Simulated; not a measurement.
# Two runs on ScAl

System: ScAl (P2₁/m, 8 atoms in the cell).
Method of the first run: DFT PBEsol, scalar-relativistic, plane waves, PAW, no spin polarisation.

The structure derives from a Materials Project entry. Text and figures count atoms from 1; the logs count them from 0 in places.

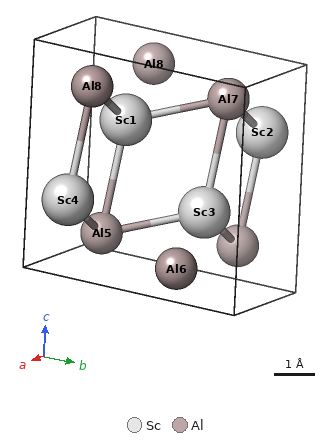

Fig. 1: The input geometry (ball-and-stick view of the cell of the calculation, seen slightly off an axis; atoms are numbered from 1 in the order of the input). An atom can appear more than once, as a periodic image.

The input, the first run:
```yaml
crystal:
  lattice:
    - [-3.29071463, 0.0, 4.3368114787]
    - [-3.29071463, 0.0, -4.3368114787]
    - [1.645357315, -5.5086346001, 0.0]
  atoms:
    - { symbol: Sc, position: [0.5777093658, 0.3277093658, 0.6745033809] }
    - { symbol: Sc, position: [0.0777093658, 0.8277093658, 0.6745033809] }
    - { symbol: Sc, position: [0.4222906342, 0.6722906342, 0.3254966191] }
    - { symbol: Sc, position: [0.9222906342, 0.1722906342, 0.3254966191] }
    - { symbol: Al, position: [0.4553819525, 0.2053819525, 0.1391965986] }
    - { symbol: Al, position: [0.9553819525, 0.7053819525, 0.1391965986] }
    - { symbol: Al, position: [0.5446180475, 0.7946180475, 0.8608034014] }
    - { symbol: Al, position: [0.0446180475, 0.2946180475, 0.8608034014] }
basis:
  ecutwfc: 420
kpoints:
  mp_grid: { grid: [10, 10, 10] }
hamiltonian:
  xc: pbesol
scf:
  occupations: { method: gaussian, width: 0.15 }
output:
  forces: true
  stress: true
  eigenvalues: true
```

Launched with:
```bash
dft run input.yaml --threads 2 --pin off --max-ram 5120MiB --backend cpu --events-out ev --progress --plain --runs-dir out
```

Hardware: 2 threads of Intel Xeon (Granite Rapids), 192 GiB of memory available, shared host.

Output, shortened to warnings, some set-up lines, iterations and results (the first run):
```
Basis set: ecut = 420 eV, 3057 PW (Γ), exchange–correlation on 80×80×80 points (8 copies of the dense FFT grid, shifted against one another)
Symmetry: 8 space group operations
k-points: 282 of 1000
Initial density: superposition of atomic densities (neutral atoms: chi_scale 0, normalization atom), corrected by the library's trained network
[...]
SCF iter   1: F=—  HF=-10545.258124 eV  |F-HF|=—  |Δ(HF+E_count)|=         —  Δρ=3.78e-3  dr2=2.19e-2  ethr=1.77e-3  ⟨swp⟩=6.0  Hψ=44544  notcnv=0
SCF iter   2: F=—  HF=-10545.253105 eV  |F-HF|=—  |Δ(HF+E_count)|=   5.02e-3  Δρ=2.09e-3  dr2=8.58e-3  ethr=3.90e-5  ⟨swp⟩=1.7  Hψ=12963  notcnv=0
SCF iter   3: F=—  HF=-10545.250576 eV  |F-HF|=—  |Δ(HF+E_count)|=   2.53e-3  Δρ=3.32e-4  dr2=2.83e-4  ethr=1.53e-5  ⟨swp⟩=2.1  Hψ=13337  notcnv=0
SCF iter   4: F=—  HF=-10545.250488 eV  |F-HF|=—  |Δ(HF+E_count)|=   8.79e-5  Δρ=6.83e-5  dr2=8.50e-6  ethr=5.06e-7  ⟨swp⟩=2.0  Hψ=12836  notcnv=0
SCF iter   5: F=—  HF=-10545.250399 eV  |F-HF|=—  |Δ(HF+E_count)|=   8.91e-5  Δρ=1.89e-5  dr2=3.95e-7  ethr=1.52e-8  ⟨swp⟩=2.3  Hψ=15302  notcnv=0
SCF iter   6: F=-10545.250399 eV  HF=-10545.250399 eV  |F-HF|=1.80e-8  |Δ(HF+E_count)|=   9.69e-8  Δρ=4.56e-6  dr2=3.01e-8  ethr=1.79e-10  ⟨swp⟩=8.4  Hψ=36208  notcnv=0
SCF 1 converged in 6 iterations: F = -10545.250399 eV  dr2 = 3.01e-8
SCF converged after 6 iterations
Free energy (F): -10545.250399 eV
Harris-Foulkes:  -10545.250399 eV  (|F-HF|=1.80e-8)
Internal energy: -10545.142049 eV  (E = F + TS)
E sigma→0 (E₀):  -10545.196224 eV
Entropy (-TS):   -0.108350 eV (-13.544 meV/atom)
Fermi energy:    8.870637 eV
--- Per-component energies (eV) ---
  E_band       = -626.306002
  E_kinetic    = 1139.390570
  E_local      = -3814.301157  (includes V_loc(G=0)·N_el)
  E_nonlocal   = 381.817762
  E_hartree    = 1389.950562
  E_xc         = -572.256203
  E_vxc        = -632.448984  (∫ρ·V_xc dr)
  E_paw        = -5549.084734  (= ΣΔE_a)
  E_vpaw       = -480.668539  (= ΣTr[D̂ρ^β])
  E_aug_tail   = 0.000031  (compensation charges beyond the density's cutoff)
  E_ewald      = -3521.251537
  E_core_change = 0.592656  (= ΣΔE_core)
  E_smearing   = -0.108350  (= −TS)
  E_closure    = -0.000000  (closes the sum)
  Σ components = -10545.250399   (vs F -10545.250399, Δ=0.00e0)
--- Forces (eV/Å), atoms counted from 1 ---
  atom   1  Sc     1.78752178     0.34732914     0.00000000
  atom   2  Sc     1.78752178     0.34732914     0.00000000
  atom   3  Sc    -1.78752178    -0.34732914     0.00000000
  atom   4  Sc    -1.78752178    -0.34732914     0.00000000
  atom   5  Al     1.46909867     0.71938520    -0.00000000
  atom   6  Al     1.46909867     0.71938520    -0.00000000
  atom   7  Al    -1.46909867    -0.71938520    -0.00000000
  atom   8  Al    -1.46909867    -0.71938520    -0.00000000
  max |Σ_I F_I| component: 1.11e-16 eV/Å
--- Stress (GPa, compression-positive) ---
        0.098248       4.392470       0.000000
        4.392469       1.300312       0.000000
        0.000000       0.000000       8.030234
  P = ⅓ Tr σ = 3.1429 GPa (31.429 kbar)
```

The input of the second run differs as follows (lines with − go, lines with + come):
```diff
-    - { symbol: Sc, position: [0.5777093658, 0.3277093658, 0.6745033809] }
-    - { symbol: Sc, position: [0.0777093658, 0.8277093658, 0.6745033809] }
-    - { symbol: Sc, position: [0.4222906342, 0.6722906342, 0.3254966191] }
-    - { symbol: Sc, position: [0.9222906342, 0.1722906342, 0.3254966191] }
-    - { symbol: Al, position: [0.4553819525, 0.2053819525, 0.1391965986] }
-    - { symbol: Al, position: [0.9553819525, 0.7053819525, 0.1391965986] }
-    - { symbol: Al, position: [0.5446180475, 0.7946180475, 0.8608034014] }
-    - { symbol: Al, position: [0.0446180475, 0.2946180475, 0.8608034014] }
+    - { symbol: Sc, position: [0.5180696703, 0.2680696703, 0.6745292426] }
+    - { symbol: Sc, position: [0.0180696703, 0.7680696703, 0.6745292426] }
+    - { symbol: Sc, position: [0.4819303297, 0.7319303297, 0.3254707574] }
+    - { symbol: Sc, position: [0.9819303297, 0.2319303297, 0.3254707574] }
+    - { symbol: Al, position: [0.3756173916, 0.1256173916, 0.1392179752] }
+    - { symbol: Al, position: [0.8756173916, 0.6256173916, 0.1392179752] }
+    - { symbol: Al, position: [0.6243826084, 0.8743826084, 0.8607820248] }
+    - { symbol: Al, position: [0.1243826084, 0.3743826084, 0.8607820248] }
```

Predict how the results change.

With the same functional and potentials, the second run lies 94.0 meV per atom lower. The pressure goes from 3.14 to 1.84 GPa. The largest force goes from 1.821 to 1.418 eV/Å. The number of SCF iterations is the same.

Output, shortened to warnings, some set-up lines, iterations and results (the second run):
```
Basis set: ecut = 420 eV, 3057 PW (Γ), exchange–correlation on 80×80×80 points (8 copies of the dense FFT grid, shifted against one another)
Symmetry: 8 space group operations
k-points: 282 of 1000
Initial density: superposition of atomic densities (neutral atoms: chi_scale 0, normalization atom), corrected by the library's trained network
[...]
SCF iter   1: F=—  HF=-10546.009109 eV  |F-HF|=—  |Δ(HF+E_count)|=         —  Δρ=3.50e-3  dr2=1.98e-2  ethr=1.77e-3  ⟨swp⟩=6.1  Hψ=44786  notcnv=0
SCF iter   2: F=—  HF=-10546.004578 eV  |F-HF|=—  |Δ(HF+E_count)|=   4.53e-3  Δρ=1.99e-3  dr2=8.23e-3  ethr=3.53e-5  ⟨swp⟩=1.5  Hψ=12635  notcnv=0
SCF iter   3: F=—  HF=-10546.002192 eV  |F-HF|=—  |Δ(HF+E_count)|=   2.39e-3  Δρ=2.77e-4  dr2=1.81e-4  ethr=1.47e-5  ⟨swp⟩=2.0  Hψ=13060  notcnv=0
SCF iter   4: F=—  HF=-10546.002130 eV  |F-HF|=—  |Δ(HF+E_count)|=   6.15e-5  Δρ=6.48e-5  dr2=6.99e-6  ethr=3.23e-7  ⟨swp⟩=2.0  Hψ=13058  notcnv=0
SCF iter   5: F=—  HF=-10546.002027 eV  |F-HF|=—  |Δ(HF+E_count)|=   1.03e-4  Δρ=1.70e-5  dr2=3.70e-7  ethr=1.25e-8  ⟨swp⟩=2.1  Hψ=13826  notcnv=0
SCF iter   6: F=-10546.002027 eV  HF=-10546.002027 eV  |F-HF|=1.69e-8  |Δ(HF+E_count)|=   9.28e-8  Δρ=3.93e-6  dr2=2.43e-8  ethr=1.79e-10  ⟨swp⟩=8.3  Hψ=36032  notcnv=0
SCF 1 converged in 6 iterations: F = -10546.002027 eV  dr2 = 2.43e-8
SCF converged after 6 iterations
Free energy (F): -10546.002027 eV
Harris-Foulkes:  -10546.002027 eV  (|F-HF|=1.69e-8)
Internal energy: -10545.892737 eV  (E = F + TS)
E sigma→0 (E₀):  -10545.947382 eV
Entropy (-TS):   -0.109290 eV (-13.661 meV/atom)
Fermi energy:    8.866169 eV
--- Per-component energies (eV) ---
  E_band       = -626.785543
  E_kinetic    = 1138.150710
  E_local      = -3799.201564  (includes V_loc(G=0)·N_el)
  E_nonlocal   = 380.433973
  E_hartree    = 1383.001996
  E_xc         = -572.054585
  E_vxc        = -632.191884  (∫ρ·V_xc dr)
  E_paw        = -5548.609006  (= ΣΔE_a)
  E_vpaw       = -479.984037  (= ΣTr[D̂ρ^β])
  E_aug_tail   = 0.000030  (compensation charges beyond the density's cutoff)
  E_ewald      = -3528.206946
  E_core_change = 0.592656  (= ΣΔE_core)
  E_smearing   = -0.109290  (= −TS)
  E_closure    = 0.000000  (closes the sum)
  Σ components = -10546.002027   (vs F -10546.002027, Δ=0.00e0)
--- Forces (eV/Å), atoms counted from 1 ---
  atom   1  Sc    -1.40451199     0.19703081     0.00000000
  atom   2  Sc    -1.40451199     0.19703081     0.00000000
  atom   3  Sc     1.40451199    -0.19703081     0.00000000
  atom   4  Sc     1.40451199    -0.19703081     0.00000000
  atom   5  Al    -1.14041084     0.42370060     0.00000000
  atom   6  Al    -1.14041084     0.42370060     0.00000000
  atom   7  Al     1.14041084    -0.42370060     0.00000000
  atom   8  Al     1.14041084    -0.42370060     0.00000000
  max |Σ_I F_I| component: 4.44e-16 eV/Å
--- Stress (GPa, compression-positive) ---
        0.216311      -3.529603       0.000000
       -3.529602       0.751085       0.000000
        0.000000       0.000000       4.554196
  P = ⅓ Tr σ = 1.8405 GPa (18.405 kbar)
```

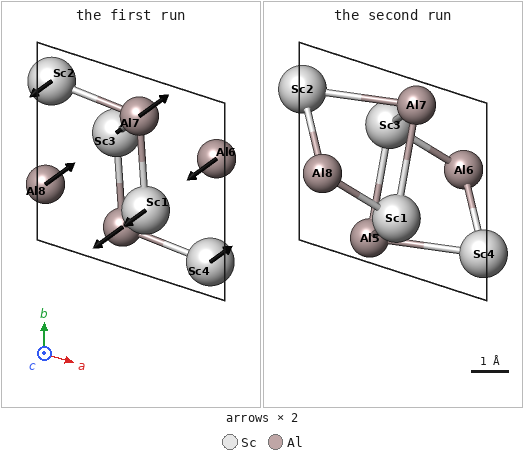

Fig. 2: The two input geometries at one scale (ball-and-stick view of the cell of the calculation, along the c axis). The black arrows on the first give the shifts of the atoms relative to the cell, with their mean removed, magnified 2 times. The largest moves, 0.53 Å, are those of Al5, Al6, Al7 and Al8. Largest moves by element: Al 0.53 Å, Sc 0.39 Å. (The mean shift of all atoms is removed.) The cell stays as it was. Among the contacts that change: Sc1–Al7 3.235 → 2.706 Å, Sc1–Al6 3.085 → 3.013 Å, Sc1–Al5 3.003 → 3.074 Å, Al5–Al7 2.723 → 2.694 Å.

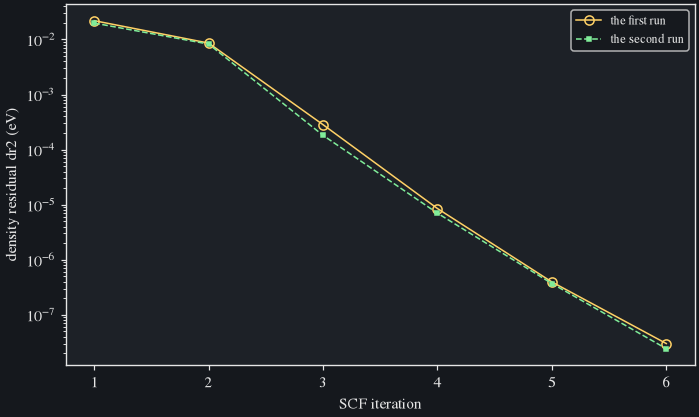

Fig. 3: Convergence of the two runs: density residual dr2 against the SCF iteration. The first run takes 6 iterations in all, and the second run takes 6.

The two runs side by side:

| quantity | the first run | the second run |
| --- | --- | --- |
| outcome | converged | converged |
| free energy per atom (eV) | −1318.1563 | −1318.2503 |
| energy per atom, smearing taken to zero (eV) | −1318.1495 | −1318.2434 |
| gap on the mesh (eV) | 0.00 | 0.00 |
| pressure (GPa) | 3.14 | 1.84 |
| largest force (eV/Å) | 1.821 | 1.418 |
| SCF iterations | 6 | 6 |
| irreducible k-points | 282 | 282 |
| plane waves at Γ | 3057 | 3057 |
| wall time (shared host) | 22 s | 21 s |
